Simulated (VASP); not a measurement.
# Gap, carriers and strain in AlN, part 6 of 9

Aim: the gap of AlN, the masses at its band edges and their response to strain. The start is a cell from a database of measured crystal structures.

VASP 6.6.1, plane waves and PAW; the level of theory is named at each step.

So far, least gap on mesh and path (eV): step 3 (bands on a dense mesh) 4.22; step 6 (k-mesh 10×10×6, points per path segment 16) 4.22; step 8 (k-mesh 10×10×6, points per path segment 16, strain hydrostatic …) 4.35.

The database entry behind the starting cell differs from later determinations by our own check (inner coordinate u about 0.002 short), so it need not match the best structure at ambient conditions.

### 11. Strained cell, atoms relaxed, strain along x -0.5 %

Level of this step: LDA; plane waves and PAW (Al, N) (VASP).

INCAR

```
SYSTEM = AlN
PREC = Accurate
ENCUT = 520
EDIFF = 1E-06
NELM = 100
ISMEAR = 0
SIGMA = 0.02
LREAL = .FALSE.
ALGO = Normal
GGA = CA
NBANDS = 14
LORBIT = 11
LWAVE = .FALSE.
LCHARG = .FALSE.
KPAR = 4
IBRION = 2
NSW = 30
ISIF = 2
EDIFFG = -0.003
```

POSCAR

```
AlN
1.0
    3.0974350000      0.0000000000      0.0000000000
   -1.5487175000      2.6959370000      0.0000000000
    0.0000000000      0.0000000000      4.9810000000
Al N
2 2
Direct
    0.3333330000      0.6666670000      0.9990641187
    0.6666670000      0.3333330000      0.4990641187
    0.3333330000      0.6666670000      0.3809358813
    0.6666670000      0.3333330000      0.8809358813
```

KPOINTS

```
Automatic mesh
0
Gamma
10 10 6
0 0 0
```

The projector-augmented-wave data sets are Al and N (LDA family, release 64).

On the command line:

```sh
mpirun -np 4 vasp_std
```

The log of the run:

```text
[... set-up lines as in an earlier step ...]
 entering main loop
       N       E                     dE             d eps       ncg     rms          rms(c)
DAV:   1     0.417480951753E+02    0.41748E+02   -0.74518E+03  3472   0.102E+03
DAV:   2    -0.343151199098E+02   -0.76063E+02   -0.69796E+02  4816   0.193E+02
DAV:   3    -0.378790517690E+02   -0.35639E+01   -0.35487E+01  4660   0.438E+01
DAV:   4    -0.379004243741E+02   -0.21373E-01   -0.21371E-01  3868   0.407E+00
[...]
DAV:  10    -0.328349036893E+02   -0.17620E-03   -0.83943E-04  3952   0.197E-01    0.110E-01
DAV:  11    -0.328348487801E+02    0.54909E-04   -0.11733E-04  4378   0.857E-02    0.208E-02
DAV:  12    -0.328348483568E+02    0.42329E-06   -0.20693E-06  3938   0.116E-02
   1 F= -.32834848E+02 E0= -.32834848E+02  d E =-.328348E+02
[... from here on, the cycles between the ionic steps are left out ...]
   2 F= -.32835043E+02 E0= -.32835043E+02  d E =-.194348E-03
   3 F= -.32835067E+02 E0= -.32835067E+02  d E =-.218498E-03
   4 F= -.32835067E+02 E0= -.32835067E+02  d E =-.218445E-03
   5 F= -.32835069E+02 E0= -.32835069E+02  d E =-.227330E-05
   6 F= -.32835069E+02 E0= -.32835069E+02  d E =-.269463E-05
   7 F= -.32835071E+02 E0= -.32835071E+02  d E =-.185825E-05
 trial-energy change:   -0.000002  1 .order   -0.000002   -0.000002   -0.000001
 step:   2.2654(harm=  2.2654)  dis= 0.00045  next Energy=   -32.835072 (dE=-0.250E-05)
 reached required accuracy - stopping structural energy minimisation
```

It took 56 s on 4 MPI ranks of AMD EPYC 7R43, shared host; peak memory 0.61 GiB.

OUTCAR, selected parts (step 11):

```text
  Total       -0.6130216     -0.9497588     -0.8605510      0.0000000      0.0000000      0.0000000
  in kB      -23.6133635    -36.5843563    -33.1481071      0.0000000      0.0000000      0.0000000
  external PRESSURE =     -31.1152756 kB  Pullay stress =       0.0000000 kB

 POSITION                                       TOTAL-FORCE (eV/Angst)
 -----------------------------------------------------------------------------------
     -0.00000      1.79833      4.97744         0.000000     -0.000238     -0.001154
      1.54872      0.89761      2.48694         0.000000      0.000238     -0.001154
     -0.00000      1.79956      1.89634         0.000000      0.002112      0.001154
      1.54872      0.89638      4.38684        -0.000000     -0.002112      0.001154
 -----------------------------------------------------------------------------------
    total drift:                               -0.001009      0.000589      0.000090

  FREE ENERGIE OF THE ION-ELECTRON SYSTEM (eV)
  ---------------------------------------------------
  free  energy   TOTEN  =       -32.8350713544 eV

  energy  without entropy=      -32.8350713544  energy(sigma->0) =      -32.83507135

[... 1 part as in an earlier step ...]

[... 3 further parts left out ...]
[key lines of the parts left out:]
E-fermi :   6.0841
```

The run keeps the 4 symmetry operations of its start, so it cannot find a distortion of lower symmetry.

No atom moved by 0.005 Å in the relaxation.

### 12. Bands of the strained cell, strain along x -0.5 %

Edit INCAR of step 11 so:

```diff
@@ -10,3 +10,3 @@
 GGA = CA
-NBANDS = 14
+NBANDS = 22
 LORBIT = 11
@@ -15,5 +15,2 @@
 KPAR = 4
-IBRION = 2
-NSW = 30
 ISIF = 2
-EDIFFG = -0.003
```

POSCAR

```
AlN
1.0
    3.0974350000      0.0000000000      0.0000000000
   -1.5487175000      2.6959370000      0.0000000000
    0.0000000000      0.0000000000      4.9810000000
Al N
2 2
Direct
    0.3335247026      0.6670504052      0.9992852153
    0.6664752974      0.3329495948      0.4992852153
    0.3337528817      0.6675067633      0.3807147847
    0.6662471183      0.3324932367      0.8807147847
```

KPOINTS is that of step 11.

KPOINTS_OPT

```
Line mode
16
Line-mode
Reciprocal
  0.00000000   0.00000000   0.00000000 GAMMA
 -0.66500418   0.33250209   0.00000000 X

 -0.66500418   0.33250209   0.00000000 X
 -0.50000000   0.00000000   0.00000000 S

 -0.50000000   0.00000000   0.00000000 S
 -0.50000000   0.00000000   0.50000000 R

 -0.50000000   0.00000000   0.50000000 R
 -0.66500418   0.33250209   0.50000000 A

 -0.66500418   0.33250209   0.50000000 A
  0.00000000   0.00000000   0.50000000 Z

  0.00000000   0.00000000   0.50000000 Z
  0.00000000   0.00000000   0.00000000 GAMMA

  0.00000000   0.00000000   0.00000000 GAMMA
  0.00000000  -0.50000000   0.00000000 Y

  0.00000000  -0.50000000   0.00000000 Y
 -0.33499582  -0.33250209   0.00000000 X1

 -0.33499582  -0.33250209   0.00000000 X1
 -0.33499582  -0.33250209   0.50000000 A1

 -0.33499582  -0.33250209   0.50000000 A1
  0.00000000  -0.50000000   0.50000000 T

  0.00000000  -0.50000000   0.50000000 T
  0.00000000  -0.50000000   0.00000000 Y

  0.00000000   0.00000000   0.50000000 Z
  0.00000000  -0.50000000   0.50000000 T
```

On the command line:

```sh
mpirun -np 4 vasp_std
```

The log of the run:

```text
[... set-up lines as in an earlier step ...]
 entering main loop
       N       E                     dE             d eps       ncg     rms          rms(c)
DAV:   1     0.306444854529E+02    0.30644E+02   -0.69143E+03  5456   0.652E+02
DAV:   2    -0.353456280354E+02   -0.65990E+02   -0.62093E+02  6716   0.148E+02
DAV:   3    -0.378883141233E+02   -0.25427E+01   -0.25277E+01  6858   0.265E+01
DAV:   4    -0.379007344168E+02   -0.12420E-01   -0.12419E-01  6260   0.218E+00
[...]
DAV:  10    -0.328351586698E+02   -0.20795E-03   -0.81218E-04  5948   0.148E-01    0.161E-01
DAV:  11    -0.328350722802E+02    0.86390E-04   -0.11435E-04  6614   0.642E-02    0.267E-02
DAV:  12    -0.328350714578E+02    0.82236E-06   -0.20666E-06  6270   0.834E-03
   1 F= -.32835071E+02 E0= -.32835071E+02  d E =-.532456E-18
 Start KPOINTS_OPT (optional k-point list driver)
k-point batch [1-124\192]
       N       E                     dE             ncg
DAV:   1     0.912758550248E+04   -0.50490E+05     5456
DAV:   2     0.178078122552E+04   -0.73468E+04     6930
DAV:   3     0.149416629145E+04   -0.28661E+03     6834
DAV:   4     0.149274756301E+04   -0.14187E+01     6152
DAV:   5     0.149273318813E+04   -0.14375E-01     6796
DAV:   6     0.149273297563E+04   -0.21250E-03     6086
DAV:   7     0.149273297243E+04   -0.32031E-05     5792
DAV:   8     0.149273297204E+04   -0.39158E-06     4204
k-point batch [125-192\192]
       N       E                     dE             ncg
DAV:   1     0.232461801677E+05   -0.37084E+05     2992
DAV:   2     0.192644694885E+05   -0.39817E+04     3822
DAV:   3     0.191167039870E+05   -0.14777E+03     3746
DAV:   4     0.191159584498E+05   -0.74554E+00     3430
DAV:   5     0.191159506974E+05   -0.77524E-02     3702
DAV:   6     0.191159505823E+05   -0.11512E-03     3340
DAV:   7     0.191159505806E+05   -0.17199E-05     3130
DAV:   8     0.191159505803E+05   -0.21186E-06     2312
```

Run time: 63 s. Hardware: 4 MPI ranks; peak memory 0.88 GiB.

Parts of OUTCAR (step 12):

```text
  Total       -0.6204170     -0.9553339     -0.8683197      0.0000000      0.0000000      0.0000000
  in kB      -23.8982316    -36.7991097    -33.4473550      0.0000000      0.0000000      0.0000000
  external PRESSURE =     -31.3815654 kB  Pullay stress =       0.0000000 kB

 POSITION                                       TOTAL-FORCE (eV/Angst)
 -----------------------------------------------------------------------------------
     -0.00000      1.79833      4.97744         0.000000     -0.000456     -0.001037
      1.54872      0.89761      2.48694        -0.000000      0.000456     -0.001037
     -0.00000      1.79956      1.89634        -0.000000      0.001834      0.001037
      1.54872      0.89638      4.38684         0.000000     -0.001834      0.001037
 -----------------------------------------------------------------------------------
    total drift:                               -0.001009      0.000589     -0.000100

  FREE ENERGIE OF THE ION-ELECTRON SYSTEM (eV)
  ---------------------------------------------------
  free  energy   TOTEN  =       -32.8350714578 eV

  energy  without entropy=      -32.8350714578  energy(sigma->0) =      -32.83507146

[... 1 part as in an earlier step ...]

[... 2 further parts left out ...]
[key lines of the parts left out:]
E-fermi :   6.0323
```

The electronic bands at the labelled points (eV, zero at the valence-band top; v1 is the highest filled band, c1 the lowest empty one):

| point | v4 | v3 | v2 | v1 | c1 | c2 | c3 | c4 |
| --- | --- | --- | --- | --- | --- | --- | --- | --- |
| Γ | -0.83 | -0.22 | -0.18 | 0.00 | 4.27 | 6.61 | 10.51 | 10.96 |
| X | -3.81 | -2.49 | -2.41 | -2.40 | 4.90 | 8.25 | 9.56 | 9.58 |
| S | -3.37 | -2.12 | -1.80 | -0.70 | 5.67 | 5.68 | 8.11 | 10.18 |
| R | -1.49 | -1.49 | -1.38 | -1.38 | 5.20 | 5.20 | 9.10 | 9.10 |
| A | -3.91 | -3.91 | -0.80 | -0.80 | 7.30 | 7.30 | 7.72 | 7.72 |
| Z | -0.56 | -0.56 | -0.52 | -0.52 | 6.47 | 6.47 | 10.18 | 10.18 |
| Γ | -0.83 | -0.22 | -0.18 | 0.00 | 4.27 | 6.61 | 10.51 | 10.96 |
| Y | -3.39 | -2.06 | -1.82 | -0.66 | 5.70 | 5.73 | 8.16 | 10.16 |
| X1 | -3.81 | -2.49 | -2.41 | -2.40 | 4.90 | 8.25 | 9.56 | 9.58 |
| A1 | -3.91 | -3.91 | -0.80 | -0.80 | 7.30 | 7.30 | 7.72 | 7.72 |
| T | -1.43 | -1.43 | -1.38 | -1.38 | 5.21 | 5.21 | 9.13 | 9.13 |
| Y | -3.39 | -2.06 | -1.82 | -0.66 | 5.70 | 5.73 | 8.16 | 10.16 |
| jump to Z | -0.56 | -0.56 | -0.52 | -0.52 | 6.47 | 6.47 | 10.18 | 10.18 |
| T | -1.43 | -1.43 | -1.38 | -1.38 | 5.21 | 5.21 | 9.13 | 9.13 |

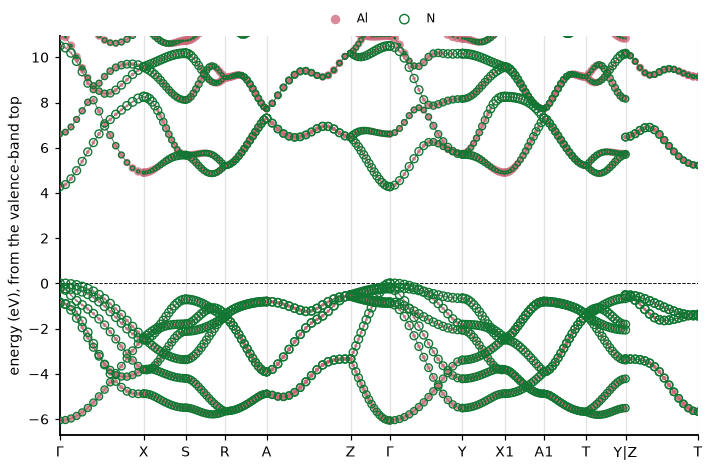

Electronic bands along the path; dots are coloured as in the legend, and their area grows with the weight.

Between step 6 and this run (strain along x -0.5 %) the value for the least gap on mesh and path moves from 4.22 eV to 4.27 eV.

### 13. Strained cell, atoms relaxed, strain along x 0.5 %

Edit INCAR of step 12 so:

```diff
@@ -10,3 +10,3 @@
 GGA = CA
-NBANDS = 22
+NBANDS = 14
 LORBIT = 11
@@ -15,2 +15,5 @@
 KPAR = 4
+IBRION = 2
+NSW = 30
 ISIF = 2
+EDIFFG = -0.003
```

POSCAR

```
AlN
1.0
    3.1285650000      0.0000000000      0.0000000000
   -1.5642825000      2.6959370000      0.0000000000
    0.0000000000      0.0000000000      4.9810000000
Al N
2 2
Direct
    0.3333330000      0.6666670000      0.9990641187
    0.6666670000      0.3333330000      0.4990641187
    0.3333330000      0.6666670000      0.3809358813
    0.6666670000      0.3333330000      0.8809358813
```

KPOINTS is that of step 12.

On the command line:

```sh
mpirun -np 4 vasp_std
```

The log of the run:

```text
[... set-up lines as in an earlier step ...]
 entering main loop
       N       E                     dE             d eps       ncg     rms          rms(c)
DAV:   1     0.429756054345E+02    0.42976E+02   -0.74327E+03  3472   0.102E+03
DAV:   2    -0.342782238026E+02   -0.77254E+02   -0.70995E+02  4832   0.195E+02
DAV:   3    -0.378245082227E+02   -0.35463E+01   -0.35316E+01  4660   0.438E+01
DAV:   4    -0.378457886299E+02   -0.21280E-01   -0.21278E-01  3916   0.407E+00
[...]
DAV:  10    -0.328239957757E+02   -0.17898E-03   -0.83709E-04  3988   0.199E-01    0.113E-01
DAV:  11    -0.328239397298E+02    0.56046E-04   -0.11770E-04  4372   0.859E-02    0.216E-02
DAV:  12    -0.328239392657E+02    0.46409E-06   -0.22009E-06  3906   0.118E-02
   1 F= -.32823939E+02 E0= -.32823939E+02  d E =-.328239E+02
[... from here on, the cycles between the ionic steps are left out ...]
   2 F= -.32824129E+02 E0= -.32824129E+02  d E =-.189949E-03
   3 F= -.32824146E+02 E0= -.32824146E+02  d E =-.206280E-03
   4 F= -.32824145E+02 E0= -.32824145E+02  d E =-.206218E-03
   5 F= -.32824148E+02 E0= -.32824148E+02  d E =-.231036E-05
   6 F= -.32824148E+02 E0= -.32824148E+02  d E =-.280376E-05
   7 F= -.32824150E+02 E0= -.32824150E+02  d E =-.180719E-05
 trial-energy change:   -0.000002  1 .order   -0.000002   -0.000002   -0.000001
 step:   2.2640(harm=  2.2640)  dis= 0.00044  next Energy=   -32.824151 (dE=-0.239E-05)
 reached required accuracy - stopping structural energy minimisation
```

Elapsed: 67 s, on 4 MPI ranks; peak memory 0.61 GiB; 4.4 min of CPU time.

From OUTCAR (step 13):

```text
  Total       -1.6168421     -1.2853867     -1.1311194      0.0000000      0.0000000      0.0000000
  in kB      -61.6604563    -49.0199562    -43.1367666      0.0000000      0.0000000      0.0000000
  external PRESSURE =     -51.2723930 kB  Pullay stress =       0.0000000 kB

 POSITION                                       TOTAL-FORCE (eV/Angst)
 -----------------------------------------------------------------------------------
     -0.00000      1.79628      4.97525        -0.000000      0.000260      0.001139
      1.56428      0.89966      2.48475         0.000000     -0.000260      0.001139
     -0.00000      1.79505      1.89853        -0.000000     -0.002013     -0.001139
      1.56428      0.90089      4.38903         0.000000      0.002013     -0.001139
 -----------------------------------------------------------------------------------
    total drift:                               -0.001020      0.000595      0.000224

  FREE ENERGIE OF THE ION-ELECTRON SYSTEM (eV)
  ---------------------------------------------------
  free  energy   TOTEN  =       -32.8241500949 eV

  energy  without entropy=      -32.8241500949  energy(sigma->0) =      -32.82415009

[... 2 parts as in an earlier step ...]

[... 2 further parts left out ...]
[key lines of the parts left out:]
E-fermi :   5.9809
```

Hardly anything moved in the relaxation; the energy changed by under 0.2 meV an atom.

### 14. Bands of the strained cell, strain along x 0.5 %

Edit INCAR of step 13 so:

```diff
@@ -10,3 +10,3 @@
 GGA = CA
-NBANDS = 14
+NBANDS = 22
 LORBIT = 11
@@ -15,5 +15,2 @@
 KPAR = 4
-IBRION = 2
-NSW = 30
 ISIF = 2
-EDIFFG = -0.003
```

POSCAR

```
AlN
1.0
    3.1285650000      0.0000000000      0.0000000000
   -1.5642825000      2.6959370000      0.0000000000
    0.0000000000      0.0000000000      4.9810000000
Al N
2 2
Direct
    0.3331454017      0.6662918035      0.9988464782
    0.6668545983      0.3337081965      0.4988464782
    0.3329164550      0.6658339101      0.3811535218
    0.6670835450      0.3341660899      0.8811535218
```

KPOINTS is that of step 13.

KPOINTS_OPT

```
Line mode
16
Line-mode
Reciprocal
  0.00000000   0.00000000   0.00000000 GAMMA
  0.66833751  -0.33416876   0.00000000 X

  0.66833751  -0.33416876   0.00000000 X
  0.50000000   0.00000000   0.00000000 S

  0.50000000   0.00000000   0.00000000 S
  0.50000000   0.00000000   0.50000000 R

  0.50000000   0.00000000   0.50000000 R
  0.66833751  -0.33416876   0.50000000 A

  0.66833751  -0.33416876   0.50000000 A
  0.00000000   0.00000000   0.50000000 Z

  0.00000000   0.00000000   0.50000000 Z
  0.00000000   0.00000000   0.00000000 GAMMA

  0.00000000   0.00000000   0.00000000 GAMMA
  0.00000000   0.50000000   0.00000000 Y

  0.00000000   0.50000000   0.00000000 Y
  0.33166249   0.33416876   0.00000000 X1

  0.33166249   0.33416876   0.00000000 X1
  0.33166249   0.33416876   0.50000000 A1

  0.33166249   0.33416876   0.50000000 A1
  0.00000000   0.50000000   0.50000000 T

  0.00000000   0.50000000   0.50000000 T
  0.00000000   0.50000000   0.00000000 Y

  0.00000000   0.00000000   0.50000000 Z
  0.00000000   0.50000000   0.50000000 T
```

On the command line:

```sh
mpirun -np 4 vasp_std
```

The log of the run:

```text
[... set-up lines as in an earlier step ...]
 entering main loop
       N       E                     dE             d eps       ncg     rms          rms(c)
DAV:   1     0.308994376482E+02    0.30899E+02   -0.68746E+03  5456   0.650E+02
DAV:   2    -0.352481617636E+02   -0.66148E+02   -0.62176E+02  6700   0.147E+02
DAV:   3    -0.378329120882E+02   -0.25848E+01   -0.25692E+01  6892   0.266E+01
DAV:   4    -0.378454576811E+02   -0.12546E-01   -0.12545E-01  6242   0.219E+00
[...]
DAV:  10    -0.328242424005E+02   -0.21666E-03   -0.83889E-04  5984   0.151E-01    0.168E-01
DAV:  11    -0.328241511061E+02    0.91294E-04   -0.11960E-04  6578   0.656E-02    0.278E-02
DAV:  12    -0.328241502220E+02    0.88413E-06   -0.21418E-06  6292   0.843E-03
   1 F= -.32824150E+02 E0= -.32824150E+02  d E =-.130348E-14
 Start KPOINTS_OPT (optional k-point list driver)
k-point batch [1-124\192]
       N       E                     dE             ncg
DAV:   1     0.896910693150E+04   -0.50373E+05     5456
DAV:   2     0.163527592425E+04   -0.73338E+04     6930
DAV:   3     0.134327848083E+04   -0.29200E+03     6804
DAV:   4     0.134182579681E+04   -0.14527E+01     6266
DAV:   5     0.134181089885E+04   -0.14898E-01     6704
DAV:   6     0.134181067539E+04   -0.22346E-03     6230
DAV:   7     0.134181067199E+04   -0.34029E-05     5698
DAV:   8     0.134181067156E+04   -0.42591E-06     4356
k-point batch [125-192\192]
       N       E                     dE             ncg
DAV:   1     0.228856675813E+05   -0.36468E+05     3000
DAV:   2     0.189438191116E+05   -0.39418E+04     3786
DAV:   3     0.187931644730E+05   -0.15065E+03     3794
DAV:   4     0.187924019643E+05   -0.76251E+00     3460
DAV:   5     0.187923940192E+05   -0.79450E-02     3730
DAV:   6     0.187923939005E+05   -0.11876E-03     3262
DAV:   7     0.187923938987E+05   -0.17877E-05     3166
DAV:   8     0.187923938985E+05   -0.21905E-06     2328
```

The job ended after 67 s (4 MPI ranks; peak memory 0.88 GiB).

Parts of OUTCAR (step 14):

```text
  Total       -1.6236847     -1.2939847     -1.1375816      0.0000000      0.0000000      0.0000000
  in kB      -61.9214076    -49.3478534    -43.3832096      0.0000000      0.0000000      0.0000000
  external PRESSURE =     -51.5508235 kB  Pullay stress =       0.0000000 kB

 POSITION                                       TOTAL-FORCE (eV/Angst)
 -----------------------------------------------------------------------------------
     -0.00000      1.79628      4.97525        -0.000000      0.000468      0.001033
      1.56428      0.89966      2.48475         0.000000     -0.000468      0.001033
     -0.00000      1.79505      1.89853        -0.000000     -0.001759     -0.001033
      1.56428      0.90089      4.38903         0.000000      0.001759     -0.001033
 -----------------------------------------------------------------------------------
    total drift:                               -0.001019      0.000595      0.000397

  FREE ENERGIE OF THE ION-ELECTRON SYSTEM (eV)
  ---------------------------------------------------
  free  energy   TOTEN  =       -32.8241502220 eV

  energy  without entropy=      -32.8241502220  energy(sigma->0) =      -32.82415022

[... 2 parts as in an earlier step ...]

[... 1 further part left out ...]
[key lines of the parts left out:]
E-fermi :   5.9515
```

The run ends at a pressure of -5.16 GPa, with forces up to 0.0020 eV/Å.

(Continued in part 7 of 9.)

[Lines on the potential files, build, host, timing and source positions are cut from VASP's logs without a mark.]

[Logs are printed without paths, hosts, clocks, repeated set-up lines and the standing remarks that a program may print on its own settings, such as how far it seeks lower states.]

[Hosts, paths, dates, database ids (printed as entryN), source tags and the programs' standing remarks are cut or masked in the printed files.]

[In band tables of VASP the shares of atoms and orbitals are scaled to a sum of 1 inside the atoms' spheres.]
